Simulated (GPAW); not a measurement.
# Optical spectrum of KTaO3, level by level, part 2 of 2

Settings are changed, step by step, from a base run on KTaO3.

GPAW 26.7.0; DFT, RPBE, plane-wave PAW (GPAW data sets), scalar-relativistic, RPA, optical limit.

So far, electronic dielectric constant ε∞, mean over x, y and z (by symmetry where fewer were run): step 4 (dielectric function, RPA) 4.73.

**7. Bootstrap kernel with scissors of 1 eV**

The bootstrap kernel takes its long-range strength from the dielectric function itself, with no typed parameter.

This step: DFT, RPBE, plane-wave PAW (GPAW data sets), scalar-relativistic, linear-response TDDFT with the bootstrap kernel, optical limit (GPAW 26.7.0).

df.py

```python
from gpaw.response.df import DielectricFunction

df = DielectricFunction('full.gpw', frequencies={'type': 'nonlinear', 'domega0': 0.03, 'omega2': 8},
                        ecut=30,
                        eta=0.15,
                        nbands=43,
                        eshift=1,
                        txt='df.txt')
for direction in ['x']:
    df.get_dielectric_function(xc='Bootstrap', direction=direction, filename=f'df_{direction}.csv')
```

Command:

```bash
OMP_NUM_THREADS=1 python df.py
```

What it wrote:

```text
Using integrator: PointIntegrator
NonLinearFrequencyDescriptor(from 0.000 to 93.938 eV, 535 points)
Nonperiodic BCs:  [False False False]
Using integrator: PointIntegrator
NonLinearFrequencyDescriptor(from 0.000 to 93.938 eV, 535 points)
Nonperiodic BCs:  [False False False]

Calculating chi0 body with:
    Ground state adapter containing:
    Number of spins: 1
    Number of kpoints: 512
    Number of irreducible kpoints: 35
    Number of completely occupied states: 20
    Number of partially occupied states: 20

    Linear response parametrization:
    q_c: [0.0, 0.0, 0.0]
[...]
Calculating chi0 optical extensions with:
    Ground state adapter containing:
    Number of spins: 1
    Number of kpoints: 512
    Number of irreducible kpoints: 35
    Number of completely occupied states: 20
    Number of partially occupied states: 20

    Linear response parametrization:
    Number of frequency points: 535
    Planewave cutoff: 30.0
    Number of bands: 43
    Number of planewaves: 27
    Broadening (eta): 0.15
Integrating chi0 head and wings.

Symmetries of q_c:
    Direct symmetries (Uq -> q): 48
    Indirect symmetries (TUq -> q): 0
In total 48 allowed symmetries.

35 groups of equivalent kpoints. 93.1640625% reduction.

Integral kind: spectral function wings
```

Elapsed: 15 s, on 1 thread of AMD EPYC 7R43, shared host; peak memory 0.26 GiB.

Read-outs, printed or worked out from the files:

```
electronic dielectric constant ε∞, mean over x, y and z (by symmetry where fewer were run) : 5.033
main peak of Im epsilon, first axis                                                        : 4.840 eV
```

The Im ε has structure finer than the step of the table below, so its rows give means over 0.5 eV, whole bins alone (the curve runs from 0 to 15.0 eV). Peaks (eV: height): base run 3.98: 5.67, 5.12: 6.34, 5.97: 5.82, 9.22: 4.29, 10.38: 5.11; bootstrap kernel with scissors of 1 eV 4.84: 10.1, 6.02: 8.39, 6.87: 6.26, 10.17: 4.85.

The runs together. Table of Im ε by photon energy; means over each step:

```csv
photon energy (eV),base run,bootstrap kernel with scissors of 1 eV
0.5,0.0178,0.0150
1.0,0.0389,0.0318
1.5,0.0694,0.0529
2.0,0.126,0.0829
2.5,0.325,0.133
3.0,1.40,0.238
3.5,1.99,0.660
4.0,4.91,2.93
4.5,2.58,4.58
5.0,5.16,7.76
5.5,3.96,3.95
6.0,5.32,7.36
6.5,2.83,4.60
7.0,1.11,5.44
7.5,1.48,2.38
8.0,2.12,1.15
8.5,2.34,1.82
9.0,3.77,2.67
9.5,3.75,3.04
10.0,3.95,4.61
10.5,4.56,3.95
11.0,2.44,4.14
11.5,1.75,3.86
12.0,1.66,2.01
12.5,1.56,1.56
13.0,1.74,1.55
13.5,1.91,1.49
14.0,1.76,1.72
14.5,1.18,1.82
```

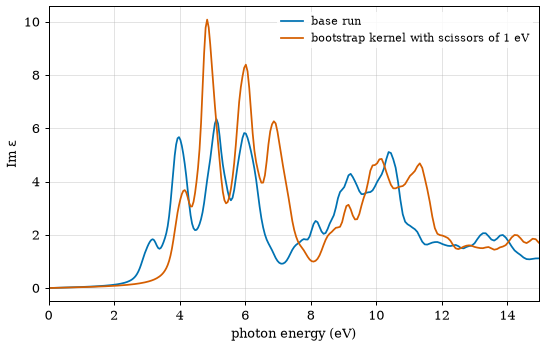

Im ε, plotted against photon energy.

ε∞ goes from 4.73 to 5.03 and the main peak goes from 5.12 to 4.84 eV, at about the same cost with the bands' step included (this step alone took 15 s, against 13 s). Kernel and scissors change together here, so their effects are mixed.

**8. ALDA kernel**

ALDA on top of RPA lets exchange and correlation respond too.

This step: DFT, RPBE, plane-wave PAW (GPAW data sets), scalar-relativistic, linear-response TDDFT with the ALDA kernel, optical limit (GPAW 26.7.0).

df.py

```python
from gpaw.response.df import DielectricFunction

df = DielectricFunction('full.gpw', frequencies={'type': 'nonlinear', 'domega0': 0.03, 'omega2': 8},
                        ecut=30,
                        eta=0.15,
                        nbands=43,
                        txt='df.txt')
for direction in ['x']:
    df.get_dielectric_function(xc='ALDA', direction=direction, filename=f'df_{direction}.csv')
```

Command:

```bash
OMP_NUM_THREADS=1 python df.py
```

What it wrote:

```text
Using integrator: PointIntegrator
NonLinearFrequencyDescriptor(from 0.000 to 93.938 eV, 535 points)
Nonperiodic BCs:  [False False False]
Using integrator: PointIntegrator
NonLinearFrequencyDescriptor(from 0.000 to 93.938 eV, 535 points)
Nonperiodic BCs:  [False False False]

Calculating chi0 body with:
    Ground state adapter containing:
    Number of spins: 1
    Number of kpoints: 512
    Number of irreducible kpoints: 35
    Number of completely occupied states: 20
    Number of partially occupied states: 20

    Linear response parametrization:
    q_c: [0.0, 0.0, 0.0]
[...]
Calculating chi0 optical extensions with:
    Ground state adapter containing:
    Number of spins: 1
    Number of kpoints: 512
    Number of irreducible kpoints: 35
    Number of completely occupied states: 20
    Number of partially occupied states: 20

    Linear response parametrization:
    Number of frequency points: 535
    Planewave cutoff: 30.0
    Number of bands: 43
    Number of planewaves: 27
    Broadening (eta): 0.15
Integrating chi0 head and wings.

Symmetries of q_c:
    Direct symmetries (Uq -> q): 48
    Indirect symmetries (TUq -> q): 0
In total 48 allowed symmetries.

35 groups of equivalent kpoints. 93.1640625% reduction.

Integral kind: spectral function wings
```

The job ended after 18 s (1 thread; peak memory 0.46 GiB).

Read-outs, printed or worked out from the files:

| Quantity | Value |
| --- | --- |
| electronic dielectric constant ε∞, mean over x, y and z (by symmetry where fewer were run) | 4.781 |
| main peak of Im epsilon, first axis | 5.120 eV |

The Im ε has structure finer than the step of the table below, so its rows give means over 1 eV, whole bins alone (the curve runs from 0 to 15.0 eV). Peaks (eV: height): base run 4.0: 5.67, 5.1: 6.34, 6.0: 5.82, 9.2: 4.29, 10.4: 5.11; ALDA kernel 4.0: 5.74, 5.1: 6.36, 6.0: 5.78, 10.4: 5.09.

The runs together. The Im ε by photon energy; means over each step:

```
photon energy (eV)  base run  ALDA kernel
                 1    0.0400       0.0405
                 2     0.139        0.141
                 3      1.20         1.22
                 4      3.71         3.76
                 5      4.29         4.31
                 6      4.49         4.42
                 7      1.37         1.32
                 8      2.02         2.01
                 9      3.50         3.47
                10      4.10         4.08
                11      2.72         2.75
                12      1.65         1.74
                13      1.75         1.86
                14      1.66         1.74
```

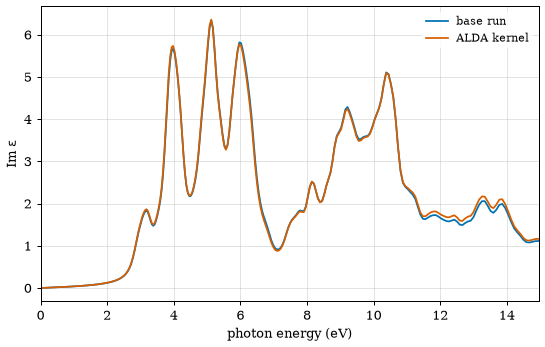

Im ε against photon energy.

ε∞ goes from 4.73 to 4.78 and the main peak stays at 5.12 eV, at about the same cost with the bands' step included (this step alone took 18 s, against 13 s).

**9. Runs side by side**

Times include the step that made the bands; memory is that of the last step alone.

Times are for 1 thread of AMD EPYC 7R43, shared host. The series side by side:

| no. | run | electronic dielectric constant ε∞, mean over x, y and z (by symmetry where fewer were run) | main peak of Im epsilon, first axis (eV) | time | memory (GiB) |
| --- | --- | --- | --- | --- | --- |
| 1 | dielectric function, RPA | 4.730 | 5.124 | 68 s | 0.28 |
| 2 | long-range kernel, α = 0.5 with scissors of 1.5 eV | 4.487 | 5.387 | 69 s | 0.26 |
| 3 | broadening, 0.5 eV | 4.704 | 5.182 | 68 s | 0.27 |
| 4 | bootstrap kernel with scissors of 1 eV | 5.033 | 4.840 | 70 s | 0.26 |
| 5 | ALDA kernel | 4.781 | 5.120 | 73 s | 0.46 |

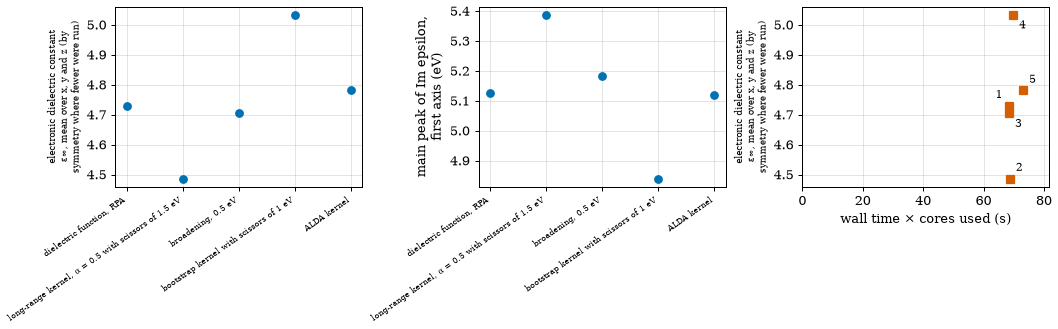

The series as plots; the last panel sets the first result against cost, with the runs numbered as in the table.

**10. Results**

| Item | Value |
| --- | --- |
| electronic dielectric constant ε∞, mean over x, y and z (by symmetry where fewer were run) (RPA) | 4.73 |
| main peak of Im epsilon, first axis | 5.12 eV |

ε∞ moves most in “bootstrap kernel with scissors of 1 eV” (+6 %), “long-range kernel, α = 0.5 with scissors of 1.5 eV” (-5 %) and “ALDA kernel” (+1 %). It changes by under 1 % in “broadening, 0.5 eV”. On the mesh the gap is 2.22 eV and the least direct gap 2.84 eV, so on this mesh the band edges lie at different points. Across the runs of step 9 the electronic dielectric constant ε∞, mean over x, y and z (by symmetry where fewer were run) runs from 4.49 (long-range kernel, α = 0.5 with scissors of 1.5 eV) to 5.03 (bootstrap kernel with scissors of 1 eV). In the base spectrum excitons and phonon-assisted transitions are missing; RPBE gaps are as a rule too small, which pulls the onset down and ε∞ up. Long-range and bootstrap kernels model the attraction of electron and hole only roughly. Spin-orbit coupling is left out although heavy atoms are present. The sum runs over mesh points, so small or evenly spaced maxima can still be ripples of the mesh. In this version of GPAW the matrix elements of the optical limit are incomplete, which can lower ε − 1 by up to a tenth where first-row anions or d states rule, and shift it by more in d metals.

[Machine, clock and banner lines and Python warnings are left out of the logs.]

[Logs are printed without paths, hosts, clocks, repeated set-up lines and the standing remarks that a program may print on its own settings, such as how far it seeks lower states.]

[Hosts, paths, dates, database ids (printed as entryN), source tags and the programs' standing remarks are cut or masked in the printed files.]
